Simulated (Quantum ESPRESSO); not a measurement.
# LiBr, KBr and RbBr side by side

LiBr, KBr and RbBr in one structure type (Fm3̄m), each calculated in Quantum ESPRESSO with the PBE functional and spin–orbit coupling. They differ in one element alone, Li, K and Rb, which stand in one column of the periodic table. Each panel has its zero at its own valence-band top.

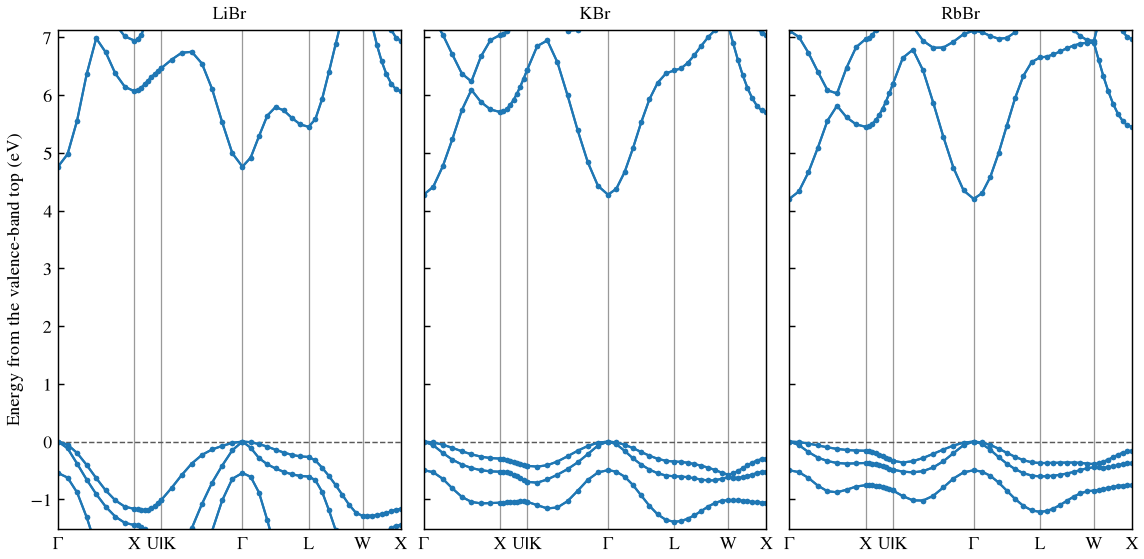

| compound | a (Å) | gap on the path (eV) | kind | valence top | conduction bottom |
| --- | --- | --- | --- | --- | --- |
| LiBr | 5.50 | 4.76 | direct | Γ | Γ |
| KBr | 6.60 | 4.28 | direct | Γ | Γ |
| RbBr | 6.85 | 4.20 | direct | Γ | Γ |

From LiBr to RbBr the gap falls at each step, from 4.76 to 4.20 eV. All three gaps are direct on this path. Spin–orbit coupling is included.

Measured cost of this study's runs, whether or not they are used above (Quantum ESPRESSO's pw.x, PBE, spin-orbit, 2 atoms, cutoff 76 Ry), all on 4 MPI ranks of Arm Neoverse V1, shared host:

| run | formula | k-mesh | wall time |
| --- | --- | --- | --- |
| SCF | LiBr | 6×6×6 | 18 s |
| bands at fixed density | LiBr | – | 17 s |
| SCF | KBr | 6×6×6 | 40 s |
| bands at fixed density | KBr | – | 43 s |
| SCF | RbBr | 6×6×6 | 52 s |
| bands at fixed density | RbBr | – | 56 s |

Each time is that of one step. Some steps read the files of earlier runs, which need not all be listed here.

[This study's Quantum ESPRESSO runs used version 7.5.]
